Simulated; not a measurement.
# In: substituted relatives, part 4 of 4

What happens to the structure of In under In → Ga; In → Sc; In → Sb? Each swap replaces an element on all its sites; cell and atoms are relaxed again.

DFT PBE+D3(BJ), scalar-relativistic, plane waves, PAW.

## (11) The relaxation (Sb)

input.yaml

```yaml
crystal:
  lattice:
    - [3.2788917273, 0.0, 0.0]
    - [-1.6394458636, 2.8396035321, 0.0]
    - [0.0, 0.0, 10.7271190625]
  atoms:
    - { symbol: Sb, position: [0.0, 0.0, 0.0] }
    - { symbol: Sb, position: [0.3333333333, 0.6666666667, 0.25] }
    - { symbol: Sb, position: [0.0, 0.0, 0.5] }
    - { symbol: Sb, position: [0.6666666667, 0.3333333333, 0.75] }
basis:
  ecutwfc: 420
kpoints:
  mp_grid: { grid: [12, 12, 4] }
hamiltonian:
  xc: pbe
  dispersion: d3bj
scf:
  occupations: { method: gaussian, width: 0.1 }
output:
  forces: true
  stress: true
  eigenvalues: true
  write_density: true
  write_potential: true
  elf: true
  volumetric_format: npy
relax:
  adjacent_minimum: "off"
  f_tol: 0.01
  max_steps: 60
  cell: { stress_tol: 0.1 }
```

On the command line:

```sh
$ dft run input.yaml --threads 1 --pin off --max-ram 2560MiB --backend cpu --events-out ev --progress --plain --runs-dir out
```

Log:

```text
Warning: RAYON_NUM_THREADS=1 ignored (pool sized by the plan → 1); use --threads N
Engine: dft, aarch64-unknown-linux-gnu
Pseudopotentials: kind: paw
Pseudopotential: Sb, paw, valence charge 15, recommended cutoff 420 eV (normal), Sb.paw
Functional definition: PBE
  parameter kappa = 0.804
  parameter beta = 0.06672455060314922
  exchange = pbe_x(kappa = kappa, mu = beta*pi^2/3)
  correlation = pbe_c(beta = beta)
Crystal: 4 atoms, lattice volume = 99.878 Å³
Basis set: ecut = 420 eV, 1979 PW (Γ), exchange–correlation on 48×48×144 points (8 copies of the dense FFT grid, shifted against one another)
Bands: 36, of which v1, the nominal top of the filled ones, is band 30 counted from 1 (29 counted from 0)
Symmetry: 24 space group operations
Space group: P63/mmc (ITA 194), of the structure as read, at distance tolerance 4.6e-5 Å
k-points: 57 of 576
Non-local potential: Sb, projectors of the file, l = 0: 2, l = 1: 2, l = 2: 2, l = 3: 2
PAW form: soft (Blöchl's): semilocal exchange-correlation on the pseudo side does not see the compensation charge
PAW one-centre angular grid: Sb, 590 points (default); XC on 64 Gauss nodes
Initial density: superposition of atomic densities (neutral atoms: chi_scale 0, normalization atom), corrected by the library's trained network
Initial wavefunctions: pseudopotential atomic-orbital guess
Functional: x = pbe(κ = 0.804, μ = 0.2195149727645171), c = pbe(β = 0.06672455060314922)
SCF iter   1: F=—  HF=-25938.874935 eV  |F-HF|=—  |Δ(HF+E_count)|=         —  Δρ=1.26e-3  dr2=9.13e-4  ethr=1.77e-3  ⟨swp⟩=7.1  Hψ=8389  notcnv=0
preconditioner: auto → Kerker (q_TF=auto, 2.506 Å⁻¹)  [metal: Δε(μ)=0.042 eV  Ē_g=7.840 eV  σ=0.100 eV  W_gap=0.23  n_scr=38 (ndim 8)  ℏωp=16.6 eV  f_vac=0.000  D(μ)=2.07/eV (n_scr^D=6)]
SCF iter   2: F=—  HF=-25938.872587 eV  |F-HF|=—  |Δ(HF+E_count)|=   2.35e-3  Δρ=8.74e-4  dr2=4.25e-4  ethr=1.52e-6  ⟨swp⟩=2.1  Hψ=4187  notcnv=0
SCF iter   3: F=—  HF=-25938.872800 eV  |F-HF|=—  |Δ(HF+E_count)|=   2.13e-4  Δρ=4.79e-4  dr2=1.42e-4  ethr=7.08e-7  ⟨swp⟩=1.9  Hψ=2696  notcnv=0
SCF iter   4: F=—  HF=-25938.872900 eV  |F-HF|=—  |Δ(HF+E_count)|=   1.00e-4  Δρ=9.98e-5  dr2=7.82e-6  ethr=2.37e-7  ⟨swp⟩=2.2  Hψ=2705  notcnv=0
SCF iter   5: F=—  HF=-25938.872896 eV  |F-HF|=—  |Δ(HF+E_count)|=   4.07e-6  Δρ=3.93e-5  dr2=1.04e-6  ethr=1.30e-8  ⟨swp⟩=2.9  Hψ=3544  notcnv=0
SCF iter   6: F=—  HF=-25938.872895 eV  |F-HF|=—  |Δ(HF+E_count)|=   4.92e-7  Δρ=1.21e-5  dr2=1.13e-7  ethr=1.74e-9  ⟨swp⟩=2.1  Hψ=3512  notcnv=0
SCF iter   7: F=-25938.872895 eV  HF=-25938.872895 eV  |F-HF|=1.46e-9  |Δ(HF+E_count)|=   5.05e-8  Δρ=1.37e-6  dr2=2.60e-9  ethr=1.67e-10  ⟨swp⟩=10.4  Hψ=12596  notcnv=0
SCF 1 converged in 7 iterations: F = -25938.872895 eV  dr2 = 2.60e-9
relax step   1: F+E_penalty+E_count = -25938.87289511 eV  Δ(F+E_penalty+E_count) = +0.000e0 eV  max|allowed force component| = 6.014e-17 eV/Å  Δτ_max = 0.0000 Å  P = +3.435 GPa  Ω = 99.878 Å³  (7 SCF iters, dr2 threshold 1.00e-7 eV, accepted)
Crystal: 4 atoms, lattice volume = 108.683 Å³
Basis set: ecut = 420 eV, 2161 PW (Γ), exchange–correlation on 48×48×144 points (8 copies of the dense FFT grid, shifted against one another)
Initial density: handed on by an earlier stage of this run
Initial wavefunctions: those handed on with the density
iter 1 solved again at ethr=1.17e-6 eV; its pass at ethr=3.10e-3 eV (dr2=7.00e-4 eV) is discarded
SCF iter   1: F=—  HF=-25938.890255 eV  |F-HF|=—  |Δ(HF+E_count)|=         —  Δρ=7.40e-4  dr2=6.28e-4  ethr=1.17e-6  ⟨swp⟩=2.5  Hψ=12797  notcnv=0
preconditioner: auto → Kerker (q_TF=auto, 2.471 Å⁻¹)  [metal: Δε(μ)=0.053 eV  Ē_g=7.392 eV  σ=0.100 eV  W_gap=0.28  n_scr=38 (ndim 8)  ℏωp=15.9 eV  f_vac=0.000  D(μ)=1.89/eV (n_scr^D=6)]
SCF iter   2: F=—  HF=-25938.890472 eV  |F-HF|=—  |Δ(HF+E_count)|=   2.16e-4  Δρ=4.75e-4  dr2=2.70e-4  ethr=1.05e-6  ⟨swp⟩=1.0  Hψ=2052  notcnv=0
SCF iter   3: F=—  HF=-25938.890584 eV  |F-HF|=—  |Δ(HF+E_count)|=   1.12e-4  Δρ=1.05e-4  dr2=1.66e-5  ethr=4.50e-7  ⟨swp⟩=2.0  Hψ=2318  notcnv=0
SCF iter   4: F=—  HF=-25938.890589 eV  |F-HF|=—  |Δ(HF+E_count)|=   5.63e-6  Δρ=3.09e-5  dr2=1.17e-6  ethr=2.77e-8  ⟨swp⟩=2.1  Hψ=2658  notcnv=0
SCF iter   5: F=-25938.890589 eV  HF=-25938.890589 eV  |F-HF|=1.52e-8  |Δ(HF+E_count)|=   1.57e-7  Δρ=7.60e-6  dr2=5.81e-8  ethr=6.67e-10  ⟨swp⟩=10.4  Hψ=14702  notcnv=0
SCF 2 converged in 5 iterations: F = -25938.890589 eV  dr2 = 5.81e-8
relax step   2: F+E_penalty+E_count = -25938.89058910 eV  Δ(F+E_penalty+E_count) = -1.769e-2 eV  max|allowed force component| = 2.197e-17 eV/Å  Δτ_max = 0.0000 Å  P = -2.422 GPa  Ω = 108.683 Å³  energy of the carried Pulay correction = -2.222e-3 eV  (5 SCF iters, dr2 threshold 4.00e-7 eV, accepted)
Crystal: 4 atoms, lattice volume = 104.942 Å³
Basis set: ecut = 420 eV, 2089 PW (Γ), exchange–correlation on 48×48×144 points (8 copies of the dense FFT grid, shifted against one another)
iter 1 solved again at ethr=2.76e-7 eV; its pass at ethr=3.10e-3 eV (dr2=1.65e-4 eV) is discarded
SCF iter   1: F=—  HF=-25938.923669 eV  |F-HF|=—  |Δ(HF+E_count)|=         —  Δρ=2.76e-4  dr2=7.03e-5  ethr=2.76e-7  ⟨swp⟩=3.0  Hψ=12512  notcnv=0
preconditioner: auto → Kerker (q_TF=auto, 2.486 Å⁻¹)  [metal: Δε(μ)=0.046 eV  Ē_g=7.576 eV  σ=0.100 eV  W_gap=0.24  n_scr=38 (ndim 8)  ℏωp=16.2 eV  f_vac=0.000  D(μ)=1.88/eV (n_scr^D=6)]
SCF iter   2: F=—  HF=-25938.923695 eV  |F-HF|=—  |Δ(HF+E_count)|=   2.56e-5  Δρ=1.82e-4  dr2=3.44e-5  ethr=1.17e-7  ⟨swp⟩=1.0  Hψ=2052  notcnv=0
SCF iter   3: F=—  HF=-25938.923711 eV  |F-HF|=—  |Δ(HF+E_count)|=   1.61e-5  Δρ=3.97e-5  dr2=2.34e-6  ethr=5.73e-8  ⟨swp⟩=1.6  Hψ=2180  notcnv=0
SCF iter   4: F=-25938.923711 eV  HF=-25938.923711 eV  |F-HF|=4.52e-8  |Δ(HF+E_count)|=   5.96e-7  Δρ=1.02e-5  dr2=9.48e-8  ethr=6.67e-10  ⟨swp⟩=7.9  Hψ=13284  notcnv=0
SCF 3 converged in 4 iterations: F = -25938.923711 eV  dr2 = 9.48e-8
relax step   3: F+E_penalty+E_count = -25938.92371132 eV  Δ(F+E_penalty+E_count) = -3.312e-2 eV  max|allowed force component| = 4.048e-17 eV/Å  Δτ_max = 0.0000 Å  P = -0.243 GPa  Ω = 104.942 Å³  energy of the carried Pulay correction = -1.303e-3 eV  (4 SCF iters, dr2 threshold 4.00e-7 eV, accepted)
Crystal: 4 atoms, lattice volume = 104.542 Å³
Basis set: ecut = 420 eV, 2101 PW (Γ), exchange–correlation on 48×48×144 points (8 copies of the dense FFT grid, shifted against one another)
iter 1 solved again at ethr=4.23e-8 eV; its pass at ethr=3.10e-3 eV (dr2=2.54e-5 eV) is discarded
SCF iter   1: F=—  HF=-25938.924566 eV  |F-HF|=—  |Δ(HF+E_count)|=         —  Δρ=7.84e-5  dr2=9.28e-6  ethr=4.23e-8  ⟨swp⟩=3.7  Hψ=11646  notcnv=0
preconditioner: auto → Kerker (q_TF=auto, 2.487 Å⁻¹)  [metal: Δε(μ)=0.044 eV  Ē_g=7.603 eV  σ=0.100 eV  W_gap=0.24  n_scr=38 (ndim 8)  ℏωp=16.2 eV  f_vac=0.000  D(μ)=1.83/eV (n_scr^D=6)]
SCF iter   2: F=—  HF=-25938.924561 eV  |F-HF|=—  |Δ(HF+E_count)|=   4.86e-6  Δρ=5.15e-5  dr2=3.92e-6  ethr=1.55e-8  ⟨swp⟩=1.1  Hψ=2057  notcnv=0
SCF iter   3: F=-25938.924561 eV  HF=-25938.924561 eV  |F-HF|=3.82e-9  |Δ(HF+E_count)|=   1.17e-8  Δρ=7.72e-6  dr2=8.02e-8  ethr=6.11e-10  ⟨swp⟩=8.8  Hψ=13612  notcnv=0
SCF 4 converged in 3 iterations: F = -25938.924561 eV  dr2 = 8.02e-8
relax step   4: F+E_penalty+E_count = -25938.92456146 eV  Δ(F+E_penalty+E_count) = -8.501e-4 eV  max|allowed force component| = 3.585e-17 eV/Å  Δτ_max = 0.0000 Å  P = +0.023 GPa  Ω = 104.542 Å³  energy of the carried Pulay correction = -1.204e-3 eV  (3 SCF iters, dr2 threshold 3.66e-7 eV, accepted)
Crystal: 4 atoms, lattice volume = 104.592 Å³
iter 1 solved again at ethr=9.26e-9 eV; its pass at ethr=3.10e-3 eV (dr2=5.56e-6 eV) is discarded
SCF iter   1: F=—  HF=-25938.924678 eV  |F-HF|=—  |Δ(HF+E_count)|=         —  Δρ=5.70e-5  dr2=5.82e-6  ethr=9.26e-9  ⟨swp⟩=3.2  Hψ=11337  notcnv=0
preconditioner: auto → Kerker (q_TF=auto, 2.487 Å⁻¹)  [metal: Δε(μ)=0.059 eV  Ē_g=7.601 eV  σ=0.100 eV  W_gap=0.32  n_scr=38 (ndim 8)  ℏωp=16.2 eV  f_vac=0.000  D(μ)=1.79/eV (n_scr^D=6)]
SCF iter   2: F=—  HF=-25938.924673 eV  |F-HF|=—  |Δ(HF+E_count)|=   5.03e-6  Δρ=3.72e-5  dr2=2.38e-6  ethr=9.26e-9  ⟨swp⟩=1.1  Hψ=2056  notcnv=0
SCF iter   3: F=-25938.924673 eV  HF=-25938.924673 eV  |F-HF|=4.19e-9  |Δ(HF+E_count)|=   2.17e-7  Δρ=4.88e-6  dr2=3.00e-8  ethr=9.48e-11  ⟨swp⟩=7.9  Hψ=13129  notcnv=0
SCF 5 converged in 3 iterations: F = -25938.924673 eV  dr2 = 3.00e-8
relax step   5: F+E_penalty+E_count = -25938.92467284 eV  Δ(F+E_penalty+E_count) = -1.114e-4 eV  max|allowed force component| = 3.701e-17 eV/Å  Δτ_max = 0.0000 Å  P = -0.003 GPa  Ω = 104.592 Å³  energy of the carried Pulay correction = -1.218e-3 eV  (3 SCF iters, dr2 threshold 5.69e-8 eV, accepted)
Basis set: ecut = 420 eV, 2101 PW (Γ), exchange–correlation on 48×48×150 points (8 copies of the dense FFT grid, shifted against one another)
Initial wavefunctions: pseudopotential atomic-orbital guess (no wavefunctions were taken with the density)
iter 1 solved again at ethr=2.98e-7 eV; its pass at ethr=3.10e-3 eV (dr2=1.79e-4 eV) is discarded
SCF iter   1: F=—  HF=-25938.925766 eV  |F-HF|=—  |Δ(HF+E_count)|=         —  Δρ=4.63e-5  dr2=3.12e-7  ethr=2.98e-7  ⟨swp⟩=3.0  Hψ=13231  notcnv=0
preconditioner: auto → Kerker (q_TF=auto, 2.487 Å⁻¹)  [metal: Δε(μ)=0.059 eV  Ē_g=7.601 eV  σ=0.100 eV  W_gap=0.32  n_scr=38 (ndim 8)  ℏωp=16.2 eV  f_vac=0.000  D(μ)=1.78/eV (n_scr^D=6)]
SCF iter   2: F=—  HF=-25938.925769 eV  |F-HF|=—  |Δ(HF+E_count)|=   2.52e-6  Δρ=2.37e-5  dr2=8.02e-8  ethr=5.20e-10  ⟨swp⟩=2.2  Hψ=3756  notcnv=0
SCF iter   3: F=—  HF=-25938.925769 eV  |F-HF|=—  |Δ(HF+E_count)|=   2.98e-7  Δρ=2.18e-6  dr2=2.45e-9  ethr=1.34e-10  ⟨swp⟩=3.0  Hψ=3799  notcnv=0
SCF iter   4: F=—  HF=-25938.925769 eV  |F-HF|=—  |Δ(HF+E_count)|=   1.84e-9  Δρ=5.95e-7  dr2=3.94e-10  ethr=4.09e-12  ⟨swp⟩=2.8  Hψ=3535  notcnv=0
SCF iter   5: F=-25938.925769 eV  HF=-25938.925769 eV  |F-HF|=1.46e-11  |Δ(HF+E_count)|=  1.46e-11  Δρ=8.63e-8  dr2=8.32e-12  ethr=1.00e-12  ⟨swp⟩=6.5  Hψ=8777  notcnv=0
SCF 6 converged in 5 iterations: F = -25938.925769 eV  dr2 = 8.32e-12
relax step   6: F+E_penalty+E_count = -25938.92576899 eV  Δ(F+E_penalty+E_count) = -1.096e-3 eV  max|allowed force component| = 3.585e-17 eV/Å  Δτ_max = 0.0000 Å  P = -0.012 GPa  Ω = 104.592 Å³  stress off target by 1.54e-2 GPa  SCF on the basis re-selected at this cell (its energy is not comparable with the rows above)  (5 SCF iters)
basis re-selected at this cell: Δ(F+E_penalty+E_count) = -1.096e-3 eV, ΔP = -0.008 GPa vs the last step (what re-selecting the basis moved, of the pressure what is left beyond the Pulay correction that the steps carried, after the strain that the cell walked since its last selection, with what the two solves' SCF thresholds leave and, on support functions, any second-order correction that the steps lacked; it is no measure of the basis error at this ecutwfc). The dense FFT grid was sized anew with the basis: this SCF ran on 24×24×75 points, the steps before it on 24×24×72, so part of this shift can come from that change (see relax.cell in the input reference). This SCF's stress stands 1.54e-2 GPa from its target on what of the cell is left free (relax.cell.stress_tol is 1.00e-1 GPa) and its largest allowed force component is 3.59e-17 eV/Å (relax.f_tol is 1.00e-2 eV/Å): within both
SCF converged after 5 iterations
Free energy (F): -25938.925769 eV
Harris-Foulkes:  -25938.925769 eV  (|F-HF|=1.46e-11)
Internal energy: -25938.916845 eV  (E = F + TS)
E sigma→0 (E₀):  -25938.921307 eV
Entropy (-TS):   -0.008924 eV (-2.231 meV/atom)
Fermi energy:    12.158969 eV
--- Per-component energies (eV) ---
  E_band       = -550.227519
  E_kinetic    = 828.306098
  E_local      = -5639.400854  (includes V_loc(G=0)·N_el)
  E_nonlocal   = 1445.976141
  E_hartree    = 2586.289269
  E_xc         = -555.278257
  E_vxc        = -386.907109  (∫ρ·V_xc dr)
  E_paw        = -18297.593940  (= ΣΔE_a)
  E_vpaw       = -1970.780456  (= ΣTr[D̂ρ^β])
  E_aug_tail   = -0.000006  (compensation charges beyond the density's cutoff)
  E_ewald      = -6305.054070
  E_disp       = -2.161226  (pairwise vdW)
  E_smearing   = -0.008924  (= −TS)
  E_closure    = -0.000000  (closes the sum)
  Σ components = -25938.925769   (vs F -25938.925769, Δ=0.00e0)
--- Forces (eV/Å), atoms counted from 1 ---
  atom   1  Sb     0.00000000     0.00000000    -0.00000000
  atom   2  Sb    -0.00000000     0.00000000     0.00000000
  atom   3  Sb     0.00000000     0.00000000     0.00000000
  atom   4  Sb     0.00000000    -0.00000000     0.00000000
  max |Σ_I F_I| component: 9.25e-18 eV/Å
--- Stress (GPa, compression-positive) ---
       -0.015397       0.000000       0.000000
       -0.000000      -0.015397       0.000000
        0.000000       0.000000      -0.004675
  P = ⅓ Tr σ = -0.0118 GPa (-0.118 kbar)
--- Band table (eV; the first three rows and the last of 57) ---
  k-point 0: bands = ["-17.1770", "-17.1740", "-17.1740", "-17.1732", "-17.1723", "-17.1723", "-17.1667", "-17.1667", "-17.1666", "-17.1666", "-17.1655", "-17.1624", "-17.1363", "-17.1363", "-17.1192", "-17.1192", "-17.1086", "-17.1086", "-17.0899", "-17.0899", "-0.9993", "0.2118", "0.2188", "2.7242", "6.1280", "11.1007", "11.1063", "16.1555", "16.1555", "16.8506", "16.8506", "16.9174", "16.9174", "17.4122", "17.7966", "17.7966"]
  k-point 1: bands = ["-17.1765", "-17.1739", "-17.1730", "-17.1730", "-17.1717", "-17.1717", "-17.1678", "-17.1678", "-17.1675", "-17.1675", "-17.1648", "-17.1627", "-17.1345", "-17.1345", "-17.1237", "-17.1237", "-17.1038", "-17.1038", "-17.0917", "-17.0917", "-0.9224", "-0.3112", "0.8734", "2.3597", "6.6497", "9.3801", "12.9562", "16.2068", "16.2068", "16.5756", "16.5887", "16.5887", "17.2040", "17.2040", "17.7157", "17.7157"]
  k-point 2: bands = ["-17.1753", "-17.1753", "-17.1709", "-17.1709", "-17.1709", "-17.1709", "-17.1693", "-17.1693", "-17.1693", "-17.1693", "-17.1636", "-17.1636", "-17.1299", "-17.1299", "-17.1299", "-17.1299", "-17.0968", "-17.0968", "-17.0968", "-17.0968", "-0.6923", "-0.6923", "1.6262", "1.6262", "7.8526", "7.8526", "14.8536", "14.8536", "16.3560", "16.3560", "16.3560", "16.3560", "17.4992", "17.4992", "17.4992", "17.4992"]
  k-point 56: bands = ["-17.1815", "-17.1815", "-17.1630", "-17.1630", "-17.1399", "-17.1399", "-17.1396", "-17.1396", "-17.1285", "-17.1285", "-17.1279", "-17.1279", "-17.1192", "-17.1192", "-17.1189", "-17.1189", "-17.0914", "-17.0914", "-17.0896", "-17.0896", "4.2175", "4.2175", "4.2265", "4.2265", "7.6789", "7.6789", "8.5644", "8.5644", "9.2774", "9.2774", "9.4829", "9.4829", "13.3088", "13.3088", "13.4638", "13.4638"]
--- Relaxed structure (5 steps of the walk, 5 accepted, 1 SCFs on fresh bases) ---
  F+E_penalty+E_count = -25938.92576899 eV   max|allowed force component| = 3.585e-17 eV/Å   (the final SCF, on the basis selected at the relaxed cell)
  cell:  # Å, volume = 104.5922 Å³
    - [3.307714091212753, -2.912123588155058e-11, 0.0]
    - [-1.6538570455811568, 2.864564431460563, 0.0]
    - [0.0, 0.0, 11.038569412263438]
  atoms:
    - { symbol: Sb, position: [3.5029938214402525e-34, 9.502411406212223e-35, -2.393845521388156e-35] }
    - { symbol: Sb, position: [0.33333333333333326, 0.6666666666666667, 0.24999999999999997] }
    - { symbol: Sb, position: [3.697822265809966e-34, 1.5295703118352435e-34, 0.49999999999999994] }
    - { symbol: Sb, position: [0.6666666666666667, 0.3333333333333333, 0.7499999999999999] }
```

Wall time 53 s (1 thread of Arm Neoverse V2, shared host); peak memory 0.45 GiB.

The steps of the relaxation:

| step | E - E(step 1) (eV/cell) | largest force component (eV/Å) | pressure (GPa) | volume (Å³) |
| --- | --- | --- | --- | --- |
| 1 | 0.0000 | 0.0000 | 3.43 | 99.88 |
| 2 | -0.0177 | 0.0000 | -2.42 | 108.68 |
| 3 | -0.0508 | 0.0000 | -0.24 | 104.94 |
| 4 | -0.0517 | 0.0000 | 0.02 | 104.54 |
| 5 | -0.0518 | 0.0000 | 0.00 | 104.59 |
| 6 | -0.0529 | 0.0000 | -0.01 | 104.59 |

Step 1 is the start. Step 6 repeats the geometry before it on a plane-wave basis chosen anew for that cell, so its energy need not be comparable with the rows above.

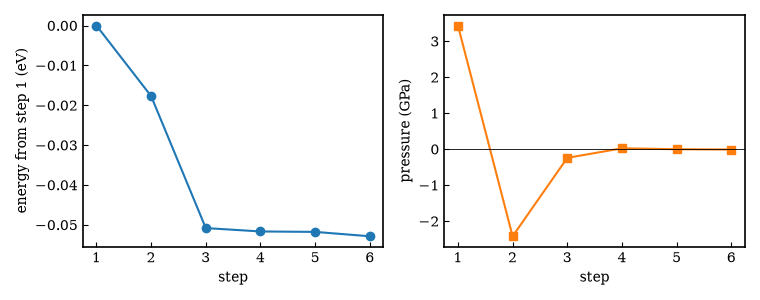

Energy and pressure along the relaxation.

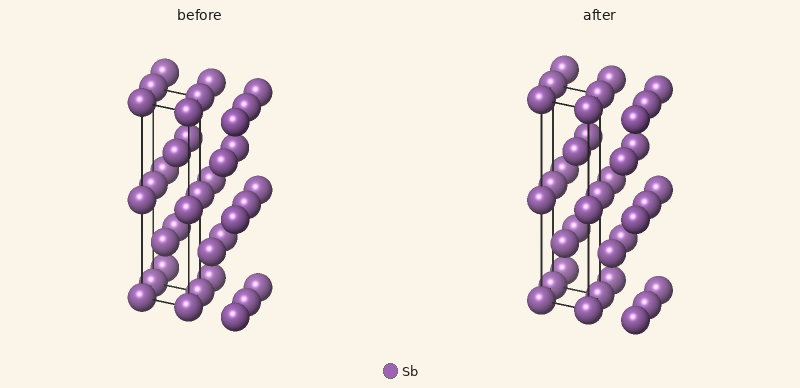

Before and after, at one scale.

|  | before | after | change |
| --- | --- | --- | --- |
| a (Å) | 3.279 | 3.308 | +0.9 % |
| b (Å) | 3.279 | 3.308 | +0.9 % |
| c (Å) | 10.727 | 11.039 | +2.9 % |
| volume (Å³/atom) | 24.97 | 26.15 | +4.7 % |
| shortest distance (Å) | 3.279 | 3.308 | +0.9 % |
| space group (0.01 Å) | P6_3/mmc | P6_3/mmc | same |

The run keeps the 24 symmetry operations of the start, so it could not have lowered the symmetry.

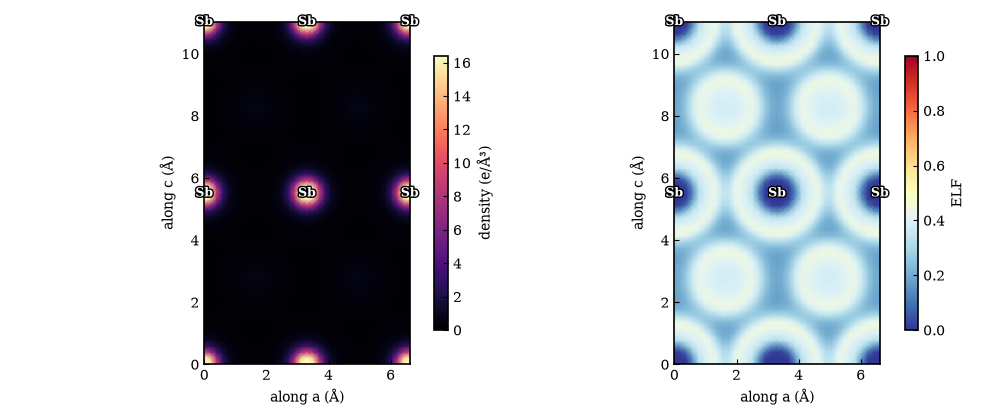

Density (left) and ELF (right) in a lattice plane of the grid's cell (edges 3.31 and 11.04 Å, at 0.000 of the third edge), which holds Sb. Only atoms in the plane are labelled; the density scale stops at 16.41 e/Å³. Both are smooth fields of the valence electrons: close to the nuclei they are not physical.

The highest ELF values outside the cores: 0.46 beside Sb, off the lines to its neighbours, 1.3 Å from Sb.

## (12) Comparison

```tsv
swap	formula	volume (Å³/atom)	a (Å)	b (Å)	c (Å)	gap (eV)	space group
none	In	26.08	3.327	3.327	10.884	metal	P6_3/mmc (194)
In → Ga	Ga	17.99	2.937	2.937	9.638	metal	P6_3/mmc (194)
In → Sc	Sc	23.39	3.235	3.235	10.321	metal	P6_3/mmc (194)
In → Sb	Sb	26.15	3.308	3.308	11.039	metal	P6_3/mmc (194)
```

Lengths are those of the computed cell.

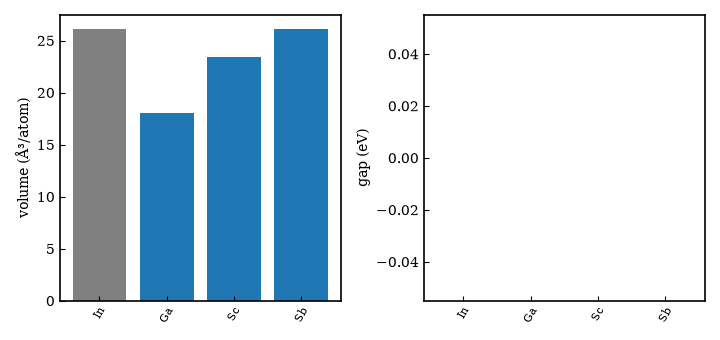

Volume, gap of each crystal; the start is grey.

## (13) Outcome

What follows sums up all 4 parts.

| quantity | value |
| --- | --- |
| In → Ga (Ga) | 17.99 Å³/atom, gap none (metal) |
| In → Sc (Sc) | 23.39 Å³/atom, gap none (metal) |
| In → Sb (Sb) | 26.15 Å³/atom, gap none (metal) |

In words: Per atom and against the relaxed parent, Sb is the largest of the new crystals (+0.3 %) and Ga the smallest (-31.0 %). All of them are metals at this level. Spin-orbit coupling is left out for Sb.
